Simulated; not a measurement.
# Structure of HgS

Metacinnabar (HgS), cubic, space group F4̄3m (No. 216); a = 5.812 Å. Cell and atoms were relaxed with LDA.

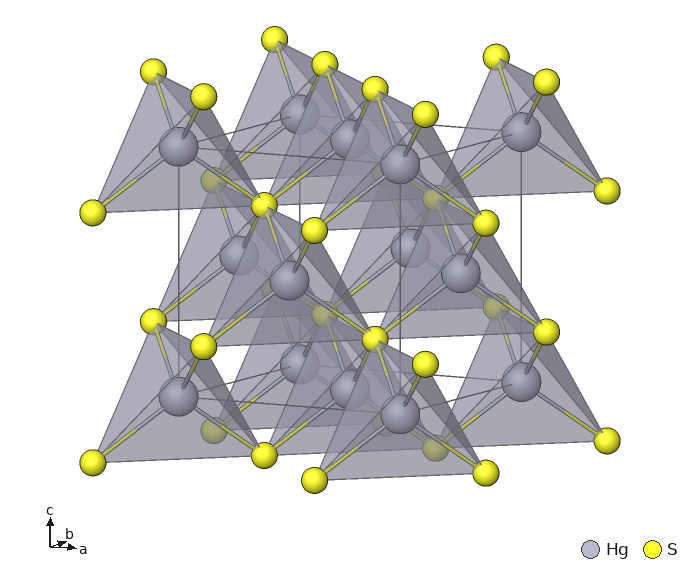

The Hg atoms sit inside the shaded polyhedra. Thin lines mark the conventional cell. Atoms beyond the cell are drawn where they complete the neighbours of those inside.

Around each Hg lie four S, at the corners of a regular tetrahedron, 2.52 Å away. The HgS₄ tetrahedra share corners with one another. Each S is bound to four Hg. Taken together, the bonds run through the whole crystal in three dimensions.

With 4 formula units in a cell of 196.3 Å³ the density is 7.87 g/cm³.

Measured cost: 8.5 s on 4 threads of Intel Xeon Platinum 8488C (Sapphire Rapids), shared host (cell relaxation, LDA, HgS, 2 atoms, k-mesh 10×10×10, cutoff 420 eV).
